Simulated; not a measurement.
# SiH₄ (singlet): one geometry, many settings at distance Si1–H5 = 1.165 Å

Aim: run SiH₄ (singlet) at one geometry under a spread of methods and options, and see what each costs and gives.

Computed with an electronic-structure code, Gaussian basis. Level: the settings change from run to run.

22 further runs of the same task are left out: 18 that didn't finish, 4 set aside as unsound or not needed.

### 1 The system

The geometry derives from a PBE0/def2-TZVP stationary point (not a proven minimum). One bond is set to the value named and the two fragments are kept rigid.

5 atoms, charge 0, spin multiplicity 1.

Atoms are counted from 1 here; the program's logs count them from 0.

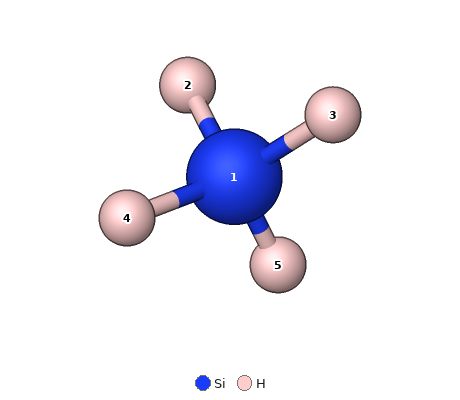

The structure; silicon blue, hydrogen pink; atoms are numbered from 1 in the order of the file.

### 2 CASSCF(4,3)/6-31G

Input file in.yaml:

```yaml
crystal:
  periodic: [false, false, false]
  atoms:
    - {symbol: Si, position_ang: [0.005800, -0.005809, -0.005764]}
    - {symbol: H, position_ang: [0.861649, 0.852935, 0.851067]}
    - {symbol: H, position_ang: [-0.853751, -0.860235, 0.851681]}
    - {symbol: H, position_ang: [-0.848931, 0.849726, -0.866912]}
    - {symbol: H, position_ang: [0.679424, -0.680550, -0.675226]}
basis:
  gaussian: {orbitals: 6-31G}
hamiltonian: {pseudopotentials: {relativity: scalar}}
correlation: {active_space: {window: {electrons: 4, orbitals: 3}}}
accuracy: high
```

Run with:

```console
$ dft run in.yaml --threads 1 --pin off --events-out ev --progress --plain --max-ram 2393MiB
```

The log of the run:

```text
Functional definition: HF
  name "HF"
  cite "Fock, Z. Phys. 61, 126 (1930) doi:10.1007/BF01340294"
  parent pbe
  exchange = exact_x
  correlation = 0
483 factors; integrals over basis functions are off by at most 3.2e-9 eV
mean field evaluation 1: about -7936.1033 eV, gradient 7.7e0 eV
mean field evaluation 2: about -7936.1078 eV, gradient 7.7e0 eV
mean field evaluation 4: about -7936.4307 eV, gradient 2.0e-1 eV
mean field evaluation 8: about -7936.4310 eV, gradient 2.9e-4 eV
mean field -7936.43098077 eV, -291.6584590372 hartree, gradient 6.1e-9 eV, S^2 0.000000; 0 other end points of the search recorded, 0 dependent functions left out
reference -7936.43098077 eV, -291.6584590372 hartree; 9, 9 occupied and 12, 12 virtual orbitals, 483 factors
state -7936.84226127 eV, -291.6735733169 hartree
Total energy: -7936.84226127 eV, -291.6735733169 hartree
Relativity: scalar
```

Run time: 0.39 s. Hardware: 1 thread of Arm Neoverse V1, shared host.

From the report: 9 determinants; active occupations 2.00, 1.98, 0.02.

### 3 BCCD on RHF/cc-pVDZ

Changes to in.yaml since step 2:

```diff
@@ -9,5 +9,5 @@
 basis:
-  gaussian: {orbitals: 6-31G}
-hamiltonian: {pseudopotentials: {relativity: scalar}}
-correlation: {active_space: {window: {electrons: 4, orbitals: 3}}}
-accuracy: high
+  gaussian: {orbitals: cc-pVDZ}
+magnetization: {spin_polarized: false}
+correlation: {method: bccd, electrons: outside_noble_gas}
+scf: {lower_state_search: full}
```

Launched as before.

The log of the run:

```text
Functional definition: HF
  name "HF"
  cite "Fock, Z. Phys. 61, 126 (1930) doi:10.1007/BF01340294"
  parent pbe
  exchange = exact_x
  correlation = 0
353 factors; integrals over basis functions are off by at most 1.1e-3 eV
mean field evaluation 1: about -7922.9396 eV, gradient 1.0e1 eV
mean field evaluation 2: about -7922.9407 eV, gradient 1.0e1 eV
mean field evaluation 4: about -7923.5275 eV, gradient 3.3e-1 eV
mean field evaluation 8: about -7923.5282 eV, gradient 1.5e-5 eV
mean field evaluation 16: about -7923.5282 eV, gradient 1.6e-6 eV
mean field -7923.52824657 eV, -291.1842923011 hartree, gradient 1.6e-6 eV, S^2 0.000000; 0 other end points of the search recorded, 0 dependent functions left out
5 core orbitals not correlated: weight in the atoms' cores, before any rotation towards them, 1.000 or more for the frozen orbitals, at most 0.000 for the correlated occupied ones
reference -7923.52824657 eV, -291.1842923011 hartree; 4, 4 occupied and 29, 29 virtual orbitals, 353 factors
second order -3.18414122 eV of doubles, -0.00000000 eV of singles
cycle   1  -3.81581535 eV  change   -6.3e-1 eV  update   5.3e-2
cycle   2  -4.02344402 eV  change   -2.1e-1 eV  update   1.7e-2
cycle   3  -4.02385645 eV  change   -4.1e-4 eV  update   4.0e-3
cycle   4  -4.02214797 eV  change    1.7e-3 eV  update   1.1e-3
cycle   5  -4.02186146 eV  change    2.9e-4 eV  update   2.8e-4
cycle   6  -4.02178478 eV  change    7.7e-5 eV  update   4.8e-5
cycle   7  -4.02180567 eV  change   -2.1e-5 eV  update   9.7e-6
cycle   8  -4.02180428 eV  change    1.4e-6 eV  update   2.0e-6
Total energy: -7927.55005085 eV, -291.3320908822 hartree
```

Run time: 0.39 s. Hardware: 1 thread of Arm Neoverse V1, shared host.

From the report: correlation -4.0218 eV; largest double amplitude 0.03.

### 4 CCSD on RHF/6-31G

Changes to in.yaml since step 3:

```diff
@@ -9,5 +9,5 @@
 basis:
-  gaussian: {orbitals: cc-pVDZ}
+  gaussian: {orbitals: 6-31G}
 magnetization: {spin_polarized: false}
-correlation: {method: bccd, electrons: outside_noble_gas}
-scf: {lower_state_search: full}
+correlation: {method: ccsd, electrons: outside_noble_gas}
+output: {forces: true}
```

Launched as before.

The log of the run:

```text
Functional definition: HF
  name "HF"
  cite "Fock, Z. Phys. 61, 126 (1930) doi:10.1007/BF01340294"
  parent pbe
  exchange = exact_x
  correlation = 0
268 factors; integrals over basis functions are off by at most 1.8e-4 eV
mean field evaluation 1: about -7921.2705 eV, gradient 7.7e0 eV
mean field evaluation 2: about -7921.2746 eV, gradient 7.7e0 eV
mean field evaluation 4: about -7921.5980 eV, gradient 2.0e-1 eV
mean field evaluation 8: about -7921.5984 eV, gradient 2.9e-4 eV
mean field -7921.59843020 eV, -291.1133728575 hartree, gradient 1.2e-6 eV, S^2 0.000000; 0 other end points of the search recorded, 0 dependent functions left out
5 core orbitals not correlated: weight in the atoms' cores, before any rotation towards them, 1.000 or more for the frozen orbitals, at most 0.000 for the correlated occupied ones
reference -7921.59843020 eV, -291.1133728575 hartree; 4, 4 occupied and 12, 12 virtual orbitals, 268 factors
second order -1.61734332 eV of doubles, -0.00000000 eV of singles
cycle   1  -2.02614968 eV  change   -4.1e-1 eV  update   5.0e-2
cycle   2  -2.21524376 eV  change   -1.9e-1 eV  update   1.9e-2
cycle   3  -2.21845562 eV  change   -3.2e-3 eV  update   3.6e-3
cycle   4  -2.21889419 eV  change   -4.4e-4 eV  update   6.7e-4
cycle   5  -2.21892586 eV  change   -3.2e-5 eV  update   1.9e-4
cycle   6  -2.21890780 eV  change    1.8e-5 eV  update   3.6e-5
cycle   7  -2.21893686 eV  change   -2.9e-5 eV  update   8.5e-6
cycle   8  -2.21893287 eV  change    4.0e-6 eV  update   1.7e-6
the calculation of the forces begins
mean field evaluation 16: about -7921.5934 eV, gradient 3.0e-2 eV
Total energy: -7923.81736306 eV, -291.1949171363 hartree
Atom 0 at     0.005800    -0.005809    -0.005764 Å, force    -7.026020     7.037641     6.982611 eV/Å
Atom 1 at     0.861649     0.852935     0.851067 Å, force     0.252197     0.370910     0.369754 eV/Å
Atom 2 at    -0.853751    -0.860235     0.851681 Å, force    -0.371091    -0.251567     0.369963 eV/Å
Atom 3 at    -0.848931     0.849726    -0.866912 Å, force    -0.369354     0.369743    -0.254485 eV/Å
Atom 4 at     0.679424    -0.680550    -0.675226 Å, force     7.514267    -7.526727    -7.467842 eV/Å
Dipole moment:     0.052851    -0.052938    -0.052524 e Å
```

Run time: 0.24 s. Hardware: 1 thread of Arm Neoverse V1, shared host.

From the report: correlation -2.2189 eV; T1 0.008; largest double amplitude 0.04.

### 5 NEVPT2(4,7)/6-31G

Changes to in.yaml since step 4:

```diff
@@ -9,5 +9,4 @@
 basis:
-  gaussian: {orbitals: 6-31G}
-magnetization: {spin_polarized: false}
-correlation: {method: ccsd, electrons: outside_noble_gas}
-output: {forces: true}
+  gaussian: {orbitals: 6-31G, point_charges: [{charge: -1.00, position_ang: [5.487, -0.335, 0.314]}]}
+correlation: {method: sc_nevpt2, electrons: all, active_space: {window: {electrons: 4, orbitals: 7}}}
+accuracy: high
```

Launched as before.

The log of the run:

```text
Functional definition: HF
  name "HF"
  cite "Fock, Z. Phys. 61, 126 (1930) doi:10.1007/BF01340294"
  parent pbe
  exchange = exact_x
  correlation = 0
483 factors; integrals over basis functions are off by at most 2.6e-9 eV
mean field evaluation 1: about -7921.3187 eV, gradient 7.8e0 eV
mean field evaluation 2: about -7921.3232 eV, gradient 7.8e0 eV
mean field evaluation 4: about -7921.6504 eV, gradient 2.0e-1 eV
mean field evaluation 8: about -7921.6506 eV, gradient 3.0e-4 eV
mean field -7921.65064383 eV, -291.1152916731 hartree, gradient 6.9e-9 eV, S^2 0.000000; 0 other end points of the search recorded, 0 dependent functions left out
reference -7921.65064383 eV, -291.1152916731 hartree; 9, 9 occupied and 12, 12 virtual orbitals, 483 factors
state -7922.65511468 eV, -291.1522052959 hartree
state -7922.65511468 eV, -291.1522052959 hartree; corrected -7923.65651058 eV, -291.1890059167 hartree
Total energy: -7923.65651058 eV, -291.1890059167 hartree
```

Run time: 1.5 s. Hardware: 1 thread of Arm Neoverse V1, shared host.

From the report: 441 determinants; active occupations 1.98, 1.97, 0.02, 0.02, 0.00, 0.00, 0.00.

### 6 CCSDT(Q) on UHF/6-31G

Changes to in.yaml since step 5:

```diff
@@ -9,4 +9,5 @@
 basis:
-  gaussian: {orbitals: 6-31G, point_charges: [{charge: -1.00, position_ang: [5.487, -0.335, 0.314]}]}
-correlation: {method: sc_nevpt2, electrons: all, active_space: {window: {electrons: 4, orbitals: 7}}}
-accuracy: high
+  gaussian: {orbitals: 6-31G}
+magnetization: {spin_polarized: true, initial_magnetization: 0}
+correlation: {method: ccsdt_q, electrons: all}
+scf: {omitted_lower_state_checks: [cluster_reference]}
```

The command is unchanged.

The log of the run:

```text
Functional definition: HF
  name "HF"
  cite "Fock, Z. Phys. 61, 126 (1930) doi:10.1007/BF01340294"
  parent pbe
  exchange = exact_x
  correlation = 0
these checks for a lower state are left out or cut short: cluster_reference
461 factors; integrals over basis functions are off by at most 8.1e-8 eV
mean field evaluation 1: about -7921.2704 eV, gradient 5.5e0 eV
mean field evaluation 2: about -7921.2747 eV, gradient 5.5e0 eV
mean field evaluation 4: about -7921.5983 eV, gradient 1.4e-1 eV
mean field evaluation 8: about -7921.5986 eV, gradient 2.6e-6 eV
mean field -7921.59859867 eV, -291.1133790488 hartree, gradient 2.6e-6 eV, S^2 0.000000; 0 other end points of the search recorded, 0 dependent functions left out
reference -7921.59859867 eV, -291.1133790488 hartree; 9, 9 occupied and 12, 12 virtual orbitals, 461 factors
second order -1.71199723 eV of doubles, -0.00000000 eV of singles
cycle   1  -2.11377671 eV  change   -4.0e-1 eV  update   5.1e-2
cycle   2  -2.32900890 eV  change   -2.2e-1 eV  update   2.1e-2
cycle   3  -2.33557085 eV  change   -6.6e-3 eV  update   4.3e-3
cycle   4  -2.33713119 eV  change   -1.6e-3 eV  update   1.2e-3
cycle   5  -2.33671024 eV  change    4.2e-4 eV  update   3.0e-4
cycle   6  -2.33666786 eV  change    4.2e-5 eV  update   5.9e-5
cycle   7  -2.33669379 eV  change   -2.6e-5 eV  update   1.9e-5
cycle   8  -2.33669836 eV  change   -4.6e-6 eV  update   4.7e-6
cycle   9  -2.33669709 eV  change    1.3e-6 eV  update   1.2e-6
perturbative correction -0.00058582 eV, -0.0000215286 hartree
Total energy: -7923.93588159 eV, -291.1992726117 hartree
Checks for a lower state left out: cluster_reference
```

Run time: 7 s. Hardware: 1 thread of Arm Neoverse V1, shared host; peak memory 0.26 GiB.

From the report: ⟨S²⟩ of the determinant 0.000 (pure singlet: 0.00); correlation -2.3373 eV; T1 0.006; largest double amplitude 0.04.

### 7 CCSDT(Q) on UHF/6-31G

Changes to in.yaml since step 6:

```diff
@@ -11,3 +11,4 @@
 magnetization: {spin_polarized: true, initial_magnetization: 0}
-correlation: {method: ccsdt_q, electrons: all}
-scf: {omitted_lower_state_checks: [cluster_reference]}
+correlation: {method: ccsdt_q, electrons: outside_noble_gas}
+scf: {lower_state_search: off}
+output: {forces: true}
```

Same command.

The log of the run:

```text
Functional definition: HF
  name "HF"
  cite "Fock, Z. Phys. 61, 126 (1930) doi:10.1007/BF01340294"
  parent pbe
  exchange = exact_x
  correlation = 0
these checks for a lower state are left out or cut short: starts, cluster_reference, orbital_swaps, neighbouring_geometries, increment
461 factors; integrals over basis functions are off by at most 8.1e-8 eV
mean field evaluation 1: about -7921.2704 eV, gradient 5.5e0 eV
mean field evaluation 2: about -7921.2747 eV, gradient 5.5e0 eV
mean field evaluation 4: about -7921.5983 eV, gradient 1.4e-1 eV
mean field evaluation 8: about -7921.5986 eV, gradient 2.6e-6 eV
mean field -7921.59859867 eV, -291.1133790488 hartree, gradient 2.6e-6 eV, S^2 0.000000; 0 other end points of the search recorded, 0 dependent functions left out
5 core orbitals not correlated: weight in the atoms' cores, before any rotation towards them, 1.000 or more for the frozen orbitals, at most 0.000 for the correlated occupied ones
reference -7921.59859867 eV, -291.1133790488 hartree; 4, 4 occupied and 12, 12 virtual orbitals, 461 factors
second order -1.61736859 eV of doubles, -0.00000000 eV of singles
cycle   1  -2.02615997 eV  change   -4.1e-1 eV  update   5.1e-2
cycle   2  -2.23796435 eV  change   -2.1e-1 eV  update   2.1e-2
cycle   3  -2.24663737 eV  change   -8.7e-3 eV  update   4.2e-3
cycle   4  -2.24692489 eV  change   -2.9e-4 eV  update   9.5e-4
cycle   5  -2.24663510 eV  change    2.9e-4 eV  update   2.7e-4
cycle   6  -2.24657762 eV  change    5.7e-5 eV  update   5.6e-5
cycle   7  -2.24660824 eV  change   -3.1e-5 eV  update   1.7e-5
cycle   8  -2.24661139 eV  change   -3.2e-6 eV  update   4.0e-6
cycle   9  -2.24660983 eV  change    1.6e-6 eV  update   8.2e-7
cycle  10  -2.24661021 eV  change   -3.7e-7 eV  update   1.9e-7
perturbative correction -0.00056885 eV, -0.0000209048 hartree
the calculation of the forces begins
Total energy: -7923.84577773 eV, -291.1959613559 hartree
Atom 0 at     0.005800    -0.005809    -0.005764 Å, force    -7.022707     7.034322     6.979318 eV/Å
Atom 1 at     0.861649     0.852935     0.851067 Å, force     0.260666     0.378413     0.377243 eV/Å
Atom 2 at    -0.853751    -0.860235     0.851681 Å, force    -0.378603    -0.260024     0.377458 eV/Å
Atom 3 at    -0.848931     0.849726    -0.866912 Å, force    -0.376820     0.377217    -0.263001 eV/Å
Atom 4 at     0.679424    -0.680550    -0.675226 Å, force     7.517464    -7.529928    -7.471019 eV/Å
Dipole moment:     0.052925    -0.053012    -0.052598 e Å
Checks for a lower state left out: starts, cluster_reference, orbital_swaps, neighbouring_geometries, increment
```

Run time: 7 s. Hardware: 1 thread of Arm Neoverse V1, shared host.

From the report: ⟨S²⟩ of the determinant 0.000 (pure singlet: 0.00); correlation -2.2472 eV; T1 0.008; largest double amplitude 0.04.

### 8 All runs side by side

Where basis and cores are those of an earlier FCI/6-31G run (-7923.8459 eV), and the state is the same kind, the miss against it is given.

| level | correlated | functions | energy (eV) | from FCI (meV) | time |
| --- | --- | --- | --- | --- | --- |
| CASSCF(4,3)/6-31G (relativity set) |  | 21 | -7936.8423 |  | 0.39 s |
| BCCD on RHF/cc-pVDZ | outside noble gas | 38 | -7927.5501 |  | 0.39 s |
| CCSD on RHF/6-31G | outside noble gas | 21 | -7923.8174 | 28.6 | 0.24 s |
| NEVPT2(4,7)/6-31G (beside a point charge) | all | 21 | -7923.6565 |  | 1.5 s |
| CCSDT(Q) on UHF/6-31G | all | 21 | -7923.9359 |  | 7 s |
| CCSDT(Q) on UHF/6-31G | outside noble gas | 21 | -7923.8458 | 0.2 | 7 s |

### 9 Summary of results

```
quantity                       value
    runs                           6
quickest   CCSD on RHF/6-31G, 0.24 s
 slowest  CCSDT(Q) on UHF/6-31G, 7 s
```

What this shows: Total energies in different bases, with other cores or another treatment of relativity can't be set against each other. CCSDT(Q) on UHF/6-31G took 29 times as long as CCSD on RHF/6-31G; the jobs differ in more than the method. Among the correlated runs with a miss given, it spans +0 to +29 meV.
